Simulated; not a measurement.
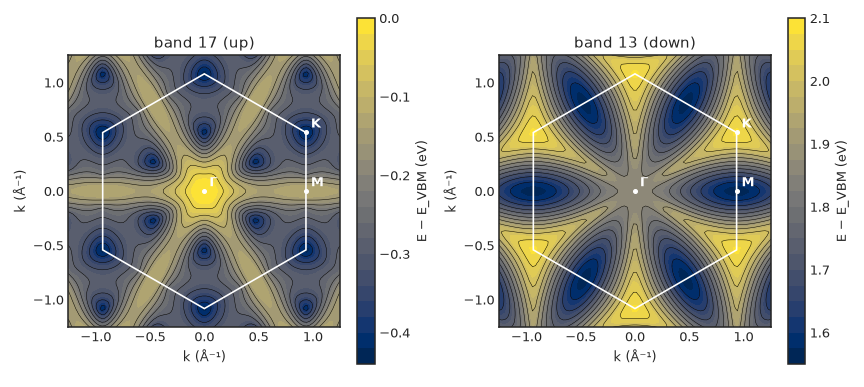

Two bands of a single layer of MnBr₂ (space group of the slab cell P-3m1) over the plane of the sheet: the highest mostly filled and the lowest mostly empty one.

All numbers here come from DFT PBE, scalar-relativistic, plane waves, PAW; levels and slopes on a dense k mesh at the converged density. Collinear spin polarisation. Mesh 48×48×1, interpolated with the band slopes. The geometry was not relaxed. The cell comes from a database of computed structures, not from a measurement.

Give both levels and their distance at the named points.

| point | lower band (eV) | upper band (eV) | distance (eV) |
| --- | --- | --- | --- |
| Γ | 0.00 | 1.85 | 1.85 |
| K | −0.44 | 2.08 | 2.52 |
| M | −0.12 | 1.56 | 1.68 |

Where are the band edges of the whole zone?

The valence band has one maximum at Γ (spin up), two bands meeting there, with masses of 0.45 and 2.63 mₑ for the two bands, each the same along x and y; the conduction band has three equivalent minima at M (spin down), principal masses 0.70 and 4.29 mₑ. The gap is indirect, 1.56 eV at this level of theory (semilocal functionals give gaps that are too small, and can reorder valleys that lie close).

The run ends with a net moment of 5.0 μB a cell, the order reached from its starting moments, not necessarily the lowest. Spin-orbit coupling, left out here, can change the gap, its kind, the place of the band edges and the masses, since the compound holds Br.

Timing: the run behind this (3 atoms in its input) needed 2.2 min of wall time on one thread of Arm Neoverse V1, with a peak memory of 1.1 GiB. Launch command: `dft run input.yaml --threads 1 --pin off --max-ram 3072MiB --backend cpu --events-out ev --progress --plain --runs-dir out`. The host was shared with other jobs. The program was a development build.
